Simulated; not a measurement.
# GaN: band edges against volume

How do the gap and the masses of GaN follow its volume? The cell was relaxed beforehand at this level; its volume lies 0.5 % over that of the starting entry.

Program: an electronic-structure code. Level of theory: DFT r2SCAN, scalar-relativistic, plane waves, PAW; PAW set soft_1. Results are calculated unless marked as measured.

The database entry behind the starting cell differs from later determinations by our own check (about 0.3 % short, ideal inner coordinate), so it need not match the best structure at ambient conditions.

## 1. The structure

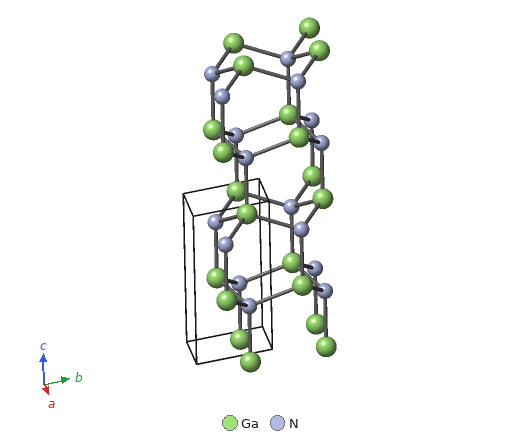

The cell as given, slightly off an axis (gallium green, nitrogen light blue). 2×2×2 cells are drawn. Some periodic images of atoms are drawn too.

Coordinates:

```
Ga N
1.0
     3.18318    0.00000    0.00000
    -1.59159    2.75672    0.00000
     0.00000    0.00000    5.18355
Ga N
2 2
Direct
  0.33333 0.66667 0.99911
  0.66667 0.33333 0.49911
  0.33333 0.66667 0.37589
  0.66667 0.33333 0.87589
```

## 2. Tight relaxation

The runs that follow take small differences, which need a base closer to rest than an ordinary relaxation gives.

Input file input.yaml:

```yaml
crystal:
  lattice:
    - [3.1831828241, 0.0, 0.0]
    - [-1.591591412, 2.7567171906, 0.0]
    - [0.0, 0.0, 5.1835525601]
  atoms:
    - { symbol: Ga, position: [0.3333333333, 0.6666666667, -0.000889747] }
    - { symbol: Ga, position: [0.6666666667, 0.3333333333, 0.499110253] }
    - { symbol: "N", position: [0.3333333333, 0.6666666667, 0.375889747] }
    - { symbol: "N", position: [0.6666666667, 0.3333333333, 0.875889747] }
kpoints:
  mp_grid: { grid: [9, 9, 4] }
hamiltonian:
  xc: r2scan
  pseudopotentials: { kind: paw, paw: { folder: soft_1 } }
scf:
  occupations: { method: fixed }
output:
  forces: true
  stress: true
  eigenvalues: true
basis:
  ecutwfc: 600.0
relax:
  adjacent_minimum: "off"
  f_tol: 0.001
  max_steps: 60
  cell: { stress_tol: 0.01 }
```

Launch:

```bash
> dft run input.yaml --threads 4 --pin off --max-ram 9216MiB --backend cpu --events-out ev --progress --plain --runs-dir out
```

Numbers of over 12 decimals in the logs are rounded to 6 here.

Log:

```text
Engine: dft, x86_64-unknown-linux-gnu
Pseudopotentials: kind: paw
Pseudopotential: Ga, paw, valence charge 13, recommended cutoff 500 eV (meta_gga), soft_1/Ga.paw
Pseudopotential: N, paw, valence charge 5, recommended cutoff 500 eV (meta_gga), soft_1/N.paw
Functional definition: r2SCAN
  parameter k0 = 0.174
  parameter k1 = 0.065
  parameter a1 = 4.9479
[...]
cell:  # Å, volume = 45.4864 Å³
    - [3.183183, -2.8867471211767698e-11, 0.0]
    - [-1.591591, 2.756717, 0.0]
    - [0.0, 0.0, 5.1835525601]
  atoms:
    - { symbol: Ga, position: [0.333333, 0.666667, -0.000889747] }
    - { symbol: Ga, position: [0.666667, 0.333333, 0.499110253] }
    - { symbol: N, position: [0.333333, 0.666667, 0.375889747] }
    - { symbol: N, position: [0.666667, 0.333333, 0.875890] }
[key lines of the parts left out:]
SCF converged after 6 iterations
Free energy (F): -8352.785633 eV
Fermi energy:    9.471133 eV
P = ⅓ Tr σ = 0.0017 GPa (0.017 kbar)
```

Elapsed: 23 s, on 4 threads of Intel Xeon at 2.50GHz (Skylake/Cascade Lake), shared host; peak memory 0.56 GiB.

Little changed from the start: no atom moved by 0.005 Å and no cell edge by 0.1 %.

A gap read on the k-mesh alone can miss the band edges.

Numbers from this step:

- free energy: -8352.7856 eV
- pressure: 0.001749 GPa
- energy per atom: -2088.1964 eV
- volume per atom: 11.37 Å³/atom
- VBM k: 0, 0, 0
- CBM k: 0, 0, 0
- gap on the ground-state mesh: 2.352 eV
- direct gap on the ground-state mesh: 2.352 eV

## 3. Cell, V/V0 = 1

The geometry is relaxed under the constraints or the target pressure that the input names.

The unstrained member of the series.

input.yaml, as its differences from that of step 2:

```diff
@@ -16,3 +16,3 @@
 scf:
-  occupations: { method: fixed }
+  occupations: { method: gaussian, width: 0.02 }
 output:
@@ -27,2 +27,2 @@
   max_steps: 60
-  cell: { stress_tol: 0.01 }
+  cell: { stress_tol: 0.02, fix: [volume] }
```

Log:

```text
[...]
Crystal: 4 atoms, lattice volume = 45.486 Å³
Basis set: ecut = 600 eV, 1521 PW (Γ), exchange–correlation on 108×108×180 points (64 copies of the dense FFT grid, shifted against one another)
Bands: 22, of which v1, the nominal top of the filled ones, is band 18 counted from 1 (17 counted from 0)
Symmetry: 12 space group operations
[...]
cell:  # Å, volume = 45.4864 Å³
    - [3.183183, -2.8867471211767698e-11, 0.0]
    - [-1.591591, 2.756717, 0.0]
    - [0.0, 0.0, 5.1835525601]
  atoms:
    - { symbol: Ga, position: [0.333333, 0.666667, -0.000889747] }
    - { symbol: Ga, position: [0.666667, 0.333333, 0.499110253] }
    - { symbol: N, position: [0.333333, 0.666667, 0.375889747] }
    - { symbol: N, position: [0.666667, 0.333333, 0.875890] }
[key lines of the parts left out:]
SCF converged after 6 iterations
Free energy (F): -8352.785633 eV
Fermi energy:    10.647378 eV
P = ⅓ Tr σ = 0.0017 GPa (0.017 kbar)
```

Run time: 26 s. Hardware: 4 threads; peak memory 0.56 GiB.

Little changed from the start: no atom moved by 0.005 Å and no cell edge by 0.1 %.

The pressure is 0.00 GPa.

## 4. Band edges, V/V0 = 1

The curvature is taken from levels at small steps around each extremum, in 13 directions and at two step lengths.

input.yaml, the sections that differ from step 3:

```yaml
scf:
  occupations: { method: gaussian, width: 0.01 }
  n_extra_bands: 10
output:
  eigenvalues: true
  eigenstates:
    kpoints:
      - [0.0, 0.0, 0.0]
      - [0.004052954, -0.002026477, 0.0]
      - [0.0, 0.003509961, 0.0]
      - [0.0, 0.0, 0.006599904]
      - [0.002865871, 0.001048982, 0.0]
      - [0.002865871, -0.003914853, 0.0]
      - [0.002865871, -0.001432936, 0.004666837]
      - [0.002865871, -0.001432936, -0.004666837]
      [... 98 more points cut here ...]
checkpoint:
  read: start.run
  write: ck
  compress: false
  write_wavefunctions: false
  write_every: 100000
# crystal, kpoints, hamiltonian, basis: as in step 3
# relax: removed
```

Log:

```text
[...]
Crystal: 4 atoms, lattice volume = 45.486 Å³
Basis set: ecut = 600 eV, 1521 PW (Γ), exchange–correlation on 108×108×180 points (64 copies of the dense FFT grid, shifted against one another)
Bands: 28, of which v1, the nominal top of the filled ones, is band 18 counted from 1 (17 counted from 0)
Symmetry: 12 space group operations
[...]
k-points: 36 of 324 (time reversal used)
[...]
--- Band table (eV; the first three rows and the last of 36) ---
  k-point 0: bands = [... 14 lower, 8.4034, 9.4351, 9.4711, 9.4711, 11.8235, 14.3066, 19.4463, 20.0766, ... 6 higher]
  k-point 1: bands = [... 14 lower, 8.5532, 8.5532, 9.3084, 9.3084, 13.0325, 14.4085, 19.0256, 19.7546, ... 6 higher]
  k-point 2: bands = [... 14 lower, 8.9243, 8.9243, 8.9243, 8.9243, 14.2530, 14.2530, 18.6684, 18.6684, ... 6 higher]
  k-point 35: bands = [... 14 lower, 5.1736, 5.1736, 7.9462, 7.9462, 16.5040, 16.5040, 17.3533, 17.3533, ... 6 higher]
[key lines of the parts left out:]
SCF converged after 2 iterations
Free energy (F): -8352.785633 eV
Fermi energy:    10.647334 eV
```

The job ended after 17 s (4 threads; peak memory 0.54 GiB; 51 s of CPU time).

Principal masses from central differences at 0.008 and 0.03 1/Å; none where several bands meet, where no mass tensor could be fitted or where the gap at the point is too small for a parabola. Band extrema:

```
      band  point  k1  k2  k3  valleys in the zone  degeneracy  E - E_VBM (eV)  direct gap there (eV)  m1 (m_e)  m2 (m_e)  m3 (m_e)  DOS mass of one valley (m_e)  conductivity mass (m_e)  non-parabolicity (1/eV)
conduction      Γ   0   0   0                    1           1           2.352                  2.352      0.17     0.188     0.188                         0.182                    0.182                        -
   valence      Γ   0   0   0                    1           2               0                  2.352         -         -         -                             -                        -                        -
```

The gap is 2.352 eV.

## 5. Cell, V/V0 = 0.98

The volume is imposed; shape and ions relax where symmetry leaves them free.

The cell differs from the one that the last finished run ended in (a 3.183 → 3.162 Å, b 3.183 → 3.162 Å, c 5.184 → 5.149 Å).

Input file input.yaml:

```yaml
crystal:
  lattice:
    - [3.1618185373, 0.0, 0.0]
    - [-1.5809092686, 2.7382151755, 0.0]
    - [0.0, 0.0, 5.1487625685]
  atoms:
    - { symbol: Ga, position: [0.3333333333, 0.6666666667, -0.000889747] }
    - { symbol: Ga, position: [0.6666666667, 0.3333333333, 0.499110253] }
    - { symbol: "N", position: [0.3333333333, 0.6666666667, 0.375889747] }
    - { symbol: "N", position: [0.6666666667, 0.3333333333, 0.875889747] }
kpoints:
  mp_grid: { grid: [9, 9, 4] }
hamiltonian:
  xc: r2scan
  pseudopotentials: { kind: paw, paw: { folder: soft_1 } }
scf:
  occupations: { method: gaussian, width: 0.02 }
output:
  forces: true
  stress: true
  eigenvalues: true
basis:
  ecutwfc: 600.0
relax:
  adjacent_minimum: "off"
  f_tol: 0.001
  max_steps: 60
  cell: { stress_tol: 0.02, fix: [volume] }
```

Log:

```text
[...]
Crystal: 4 atoms, lattice volume = 44.577 Å³
Basis set: ecut = 600 eV, 1485 PW (Γ), exchange–correlation on 108×108×180 points (64 copies of the dense FFT grid, shifted against one another)
Bands: 22, of which v1, the nominal top of the filled ones, is band 18 counted from 1 (17 counted from 0)
Symmetry: 12 space group operations
[...]
--- Relaxed structure (3 steps of the walk, 3 accepted, 1 SCFs on fresh bases) ---
[...]
cell:  # Å, volume = 44.5766 Å³
    - [3.161868, -2.8868037665272464e-11, 0]
    - [-1.580934, 2.738258, 0]
    - [0, 0, 5.148601]
  atoms:
    - { symbol: Ga, position: [0.333333, 0.666667, -0.000862155] }
    - { symbol: Ga, position: [0.666667, 0.333333, 0.499138] }
    - { symbol: N, position: [0.333333, 0.666667, 0.375862] }
    - { symbol: N, position: [0.666667, 0.333333, 0.875862] }
[key lines of the parts left out:]
SCF converged after 4 iterations
Free energy (F): -8352.774065 eV
Fermi energy:    11.028714 eV
P = ⅓ Tr σ = 4.1439 GPa (41.439 kbar)
```

Wall time 31 s (4 threads); peak memory 0.56 GiB.

Little changed from the start: no atom moved by 0.005 Å and no cell edge by 0.1 %.

The pressure is 4.14 GPa.

## 6. Band edges, V/V0 = 0.98

Input file input.yaml:

```yaml
crystal:
  lattice:
    - [3.1618681334, 0.0, 0.0]
    - [-1.5809340667, 2.7382581269, 0.0]
    - [0.0, 0.0, 5.1486010461]
  atoms:
    - { symbol: Ga, position: [0.3333333333, 0.6666666667, -0.0008621547] }
    - { symbol: Ga, position: [0.6666666667, 0.3333333333, 0.4991378453] }
    - { symbol: "N", position: [0.3333333333, 0.6666666667, 0.3758621547] }
    - { symbol: "N", position: [0.6666666667, 0.3333333333, 0.8758621547] }
kpoints:
  mp_grid: { grid: [9, 9, 4] }
hamiltonian:
  xc: r2scan
  pseudopotentials: { kind: paw, paw: { folder: soft_1 } }
scf:
  occupations: { method: gaussian, width: 0.01 }
  n_extra_bands: 10
output:
  eigenvalues: true
  eigenstates:
    kpoints:
      - [0.0, 0.0, 0.0]
      - [0.004025816, -0.002012908, 0.0]
      - [0.0, 0.003486459, 0.0]
      - [0.0, 0.0, 0.006555402]
      - [0.002846681, 0.001041958, 0.0]
      - [0.002846681, -0.003888639, 0.0]
      - [0.002846681, -0.001423341, 0.00463537]
      - [0.002846681, -0.001423341, -0.00463537]
      [... 98 more points cut here ...]
basis:
  ecutwfc: 600.0
checkpoint:
  read: start.run
  write: ck
  compress: false
  write_wavefunctions: false
  write_every: 100000
```

Log:

```text
[...]
Crystal: 4 atoms, lattice volume = 44.577 Å³
Basis set: ecut = 600 eV, 1485 PW (Γ), exchange–correlation on 108×108×180 points (64 copies of the dense FFT grid, shifted against one another)
Bands: 28, of which v1, the nominal top of the filled ones, is band 18 counted from 1 (17 counted from 0)
Symmetry: 12 space group operations
[...]
k-points: 36 of 324 (time reversal used)
[...]
--- Band table (eV; the first three rows and the last of 36) ---
  k-point 0: bands = [... 14 lower, 8.6876, 9.7430, 9.7819, 9.7819, 12.2754, 14.7568, 19.8823, 20.5098, ... 6 higher]
  k-point 1: bands = [... 14 lower, 8.8414, 8.8414, 9.6152, 9.6152, 13.4725, 14.8588, 19.4576, 20.1924, ... 6 higher]
  k-point 2: bands = [... 14 lower, 9.2217, 9.2217, 9.2217, 9.2217, 14.7013, 14.7013, 19.0951, 19.0951, ... 6 higher]
  k-point 35: bands = [... 14 lower, 5.3769, 5.3769, 8.2163, 8.2163, 16.9448, 16.9448, 17.7203, 17.7203, ... 6 higher]
[key lines of the parts left out:]
SCF converged after 2 iterations
Free energy (F): -8352.774065 eV
Fermi energy:    11.028673 eV
```

Elapsed: 16 s, on 4 threads; peak memory 0.53 GiB; 51 s of CPU time.

Principal masses from central differences at 0.008 and 0.03 1/Å; none where several bands meet, where no mass tensor could be fitted or where the gap at the point is too small for a parabola. Band extrema:

```csv
band,point,k1,k2,k3,valleys in the zone,degeneracy,E - E_VBM (eV),direct gap there (eV),m1 (m_e),m2 (m_e),m3 (m_e),DOS mass of one valley (m_e),conductivity mass (m_e),non-parabolicity (1/eV)
conduction,Γ,0,0,0,1,1,2.494,2.494,0.179,0.198,0.198,0.191,0.191,-
valence,Γ,0,0,0,1,2,0,2.494,-,-,-,-,-,-
```

The gap is 2.494 eV, +141 meV against the first member of the series.

## 7. Cell, V/V0 = 1.02

The cell differs from the one that the last finished run ended in (a 3.162 → 3.204 Å, b 3.162 → 3.204 Å, c 5.149 → 5.218 Å).

Input file input.yaml:

```yaml
crystal:
  lattice:
    - [3.2042641194, 0.0, 0.0]
    - [-1.6021320597, 2.7749741279, 0.0]
    - [0.0, 0.0, 5.2178817232]
  atoms:
    - { symbol: Ga, position: [0.3333333333, 0.6666666667, -0.000889747] }
    - { symbol: Ga, position: [0.6666666667, 0.3333333333, 0.499110253] }
    - { symbol: "N", position: [0.3333333333, 0.6666666667, 0.375889747] }
    - { symbol: "N", position: [0.6666666667, 0.3333333333, 0.875889747] }
kpoints:
  mp_grid: { grid: [9, 9, 4] }
hamiltonian:
  xc: r2scan
  pseudopotentials: { kind: paw, paw: { folder: soft_1 } }
scf:
  occupations: { method: gaussian, width: 0.02 }
output:
  forces: true
  stress: true
  eigenvalues: true
basis:
  ecutwfc: 600.0
relax:
  adjacent_minimum: "off"
  f_tol: 0.001
  max_steps: 60
  cell: { stress_tol: 0.02, fix: [volume] }
```

Log:

```text
[...]
Crystal: 4 atoms, lattice volume = 46.396 Å³
Basis set: ecut = 600 eV, 1545 PW (Γ), exchange–correlation on 108×108×180 points (64 copies of the dense FFT grid, shifted against one another)
Bands: 22, of which v1, the nominal top of the filled ones, is band 18 counted from 1 (17 counted from 0)
Symmetry: 12 space group operations
[...]
--- Relaxed structure (3 steps of the walk, 3 accepted, 1 SCFs on fresh bases) ---
[...]
cell:  # Å, volume = 46.3961 Å³
    - [3.204190, 0.0, 0]
    - [-1.602095, 2.774910, 0]
    - [0, 0.0, 5.218123]
  atoms:
    - { symbol: Ga, position: [0.333333, 0.666667, -0.000913209] }
    - { symbol: Ga, position: [0.666667, 0.333333, 0.499087] }
    - { symbol: N, position: [0.333333, 0.666667, 0.375913] }
    - { symbol: N, position: [0.666667, 0.333333, 0.875913] }
[key lines of the parts left out:]
SCF converged after 4 iterations
Free energy (F): -8352.774881 eV
Fermi energy:    10.280159 eV
P = ⅓ Tr σ = -3.7235 GPa (-37.235 kbar)
```

It took 29 s on 4 threads; peak memory 0.51 GiB.

Little changed from the start: no atom moved by 0.005 Å and no cell edge by 0.1 %.

The pressure is -3.72 GPa.

## 8. Band edges, V/V0 = 1.02

Input file input.yaml:

```yaml
crystal:
  lattice:
    - [3.2041901383, 0.0, 0.0]
    - [-1.6020950692, 2.7749100584, 0.0]
    - [0.0, 0.0, 5.2181226758]
  atoms:
    - { symbol: Ga, position: [0.3333333333, 0.6666666667, -0.0009132086] }
    - { symbol: Ga, position: [0.6666666667, 0.3333333333, 0.4990867914] }
    - { symbol: "N", position: [0.3333333333, 0.6666666667, 0.3759132086] }
    - { symbol: "N", position: [0.6666666667, 0.3333333333, 0.8759132086] }
kpoints:
  mp_grid: { grid: [9, 9, 4] }
hamiltonian:
  xc: r2scan
  pseudopotentials: { kind: paw, paw: { folder: soft_1 } }
scf:
  occupations: { method: gaussian, width: 0.01 }
  n_extra_bands: 10
output:
  eigenvalues: true
  eigenstates:
    kpoints:
      - [0.0, 0.0, 0.0]
      - [0.004079702, -0.002039851, 0.0]
      - [0.0, 0.003533125, 0.0]
      - [0.0, 0.0, 0.00664392]
      - [0.002884785, 0.001055904, 0.0]
      - [0.002884785, -0.003940689, 0.0]
      - [0.002884785, -0.001442392, 0.004697961]
      - [0.002884785, -0.001442392, -0.004697961]
      [... 98 more points cut here ...]
basis:
  ecutwfc: 600.0
checkpoint:
  read: start.run
  write: ck
  compress: false
  write_wavefunctions: false
  write_every: 100000
```

Log:

```text
[...]
Crystal: 4 atoms, lattice volume = 46.396 Å³
Basis set: ecut = 600 eV, 1545 PW (Γ), exchange–correlation on 108×108×180 points (64 copies of the dense FFT grid, shifted against one another)
Bands: 28, of which v1, the nominal top of the filled ones, is band 18 counted from 1 (17 counted from 0)
Symmetry: 12 space group operations
[...]
k-points: 36 of 324 (time reversal used)
[...]
--- Band table (eV; the first three rows and the last of 36) ---
  k-point 0: bands = [... 14 lower, 8.1307, 9.1398, 9.1731, 9.1731, 11.3871, 13.8729, 19.0252, 19.6590, ... 6 higher]
  k-point 1: bands = [... 14 lower, 8.2769, 8.2769, 9.0141, 9.0141, 12.6084, 13.9744, 18.6084, 19.3317, ... 6 higher]
  k-point 2: bands = [... 14 lower, 8.6390, 8.6390, 8.6390, 8.6390, 13.8206, 13.8206, 18.2566, 18.2566, ... 6 higher]
  k-point 35: bands = [... 14 lower, 4.9787, 4.9787, 7.6868, 7.6868, 16.0771, 16.0771, 16.9992, 16.9992, ... 6 higher]
[key lines of the parts left out:]
SCF converged after 2 iterations
Free energy (F): -8352.774881 eV
Fermi energy:    10.280114 eV
```

Elapsed: 15 s, on 4 threads; peak memory 0.5 GiB; 47 s of CPU time.

Principal masses from central differences at 0.008 and 0.03 1/Å; none where several bands meet, where no mass tensor could be fitted or where the gap at the point is too small for a parabola. Band extrema:

```csv
band,point,k1,k2,k3,valleys in the zone,degeneracy,E - E_VBM (eV),direct gap there (eV),m1 (m_e),m2 (m_e),m3 (m_e),DOS mass of one valley (m_e),conductivity mass (m_e),non-parabolicity (1/eV)
conduction,Γ,0,0,0,1,1,2.214,2.214,0.162,0.179,0.179,0.173,0.173,-
valence,Γ,0,0,0,1,2,0,2.214,-,-,-,-,-,-
```

The gap is 2.214 eV, -138 meV against the first member of the series.

## 9. Cell, V/V0 = 0.96

The cell differs from the one that the last finished run ended in (a 3.204 → 3.140 Å, b 3.204 → 3.140 Å, c 5.218 → 5.113 Å).

Input file input.yaml:

```yaml
crystal:
  lattice:
    - [3.1401615663, 0.0, 0.0]
    - [-1.5700807831, 2.7194596884, 0.0]
    - [0.0, 0.0, 5.1134959647]
  atoms:
    - { symbol: Ga, position: [0.3333333333, 0.6666666667, -0.000889747] }
    - { symbol: Ga, position: [0.6666666667, 0.3333333333, 0.499110253] }
    - { symbol: "N", position: [0.3333333333, 0.6666666667, 0.375889747] }
    - { symbol: "N", position: [0.6666666667, 0.3333333333, 0.875889747] }
kpoints:
  mp_grid: { grid: [9, 9, 4] }
hamiltonian:
  xc: r2scan
  pseudopotentials: { kind: paw, paw: { folder: soft_1 } }
scf:
  occupations: { method: gaussian, width: 0.02 }
output:
  forces: true
  stress: true
  eigenvalues: true
basis:
  ecutwfc: 600.0
relax:
  adjacent_minimum: "off"
  f_tol: 0.001
  max_steps: 60
  cell: { stress_tol: 0.02, fix: [volume] }
```

Log:

```text
[...]
Crystal: 4 atoms, lattice volume = 43.667 Å³
Basis set: ecut = 600 eV, 1449 PW (Γ), exchange–correlation on 108×108×180 points (64 copies of the dense FFT grid, shifted against one another)
Bands: 22, of which v1, the nominal top of the filled ones, is band 18 counted from 1 (17 counted from 0)
Symmetry: 12 space group operations
[...]
--- Relaxed structure (4 steps of the walk, 4 accepted, 1 SCFs on fresh bases) ---
[...]
cell:  # Å, volume = 43.6669 Å³
    - [3.140105, -2.886692816319143e-11, 0]
    - [-1.570052, 2.719410, 0]
    - [0, 0, 5.113681]
  atoms:
    - { symbol: Ga, position: [0.333333, 0.666667, -0.000829148] }
    - { symbol: Ga, position: [0.666667, 0.333333, 0.499171] }
    - { symbol: N, position: [0.333333, 0.666667, 0.375829] }
    - { symbol: N, position: [0.666667, 0.333333, 0.875829] }
[key lines of the parts left out:]
SCF converged after 4 iterations
Free energy (F): -8352.737698 eV
Fermi energy:    11.424984 eV
P = ⅓ Tr σ = 8.7496 GPa (87.496 kbar)
```

Run time: 34 s. Hardware: 4 threads; peak memory 0.56 GiB; 96 s of CPU time.

Little changed from the start: no atom moved by 0.005 Å and no cell edge by 0.1 %.

The pressure is 8.75 GPa.

(Continued in part 2 of 3.)

[Launcher and loader lines and one remark on files are left out of these logs.]

[Logs are printed without paths, hosts, clocks, repeated set-up lines and the standing remarks that a program may print on its own settings, such as how far it seeks lower states.]

[Hosts, paths, dates, database ids (printed as entryN), source tags and the programs' standing remarks are cut or masked in the printed files.]
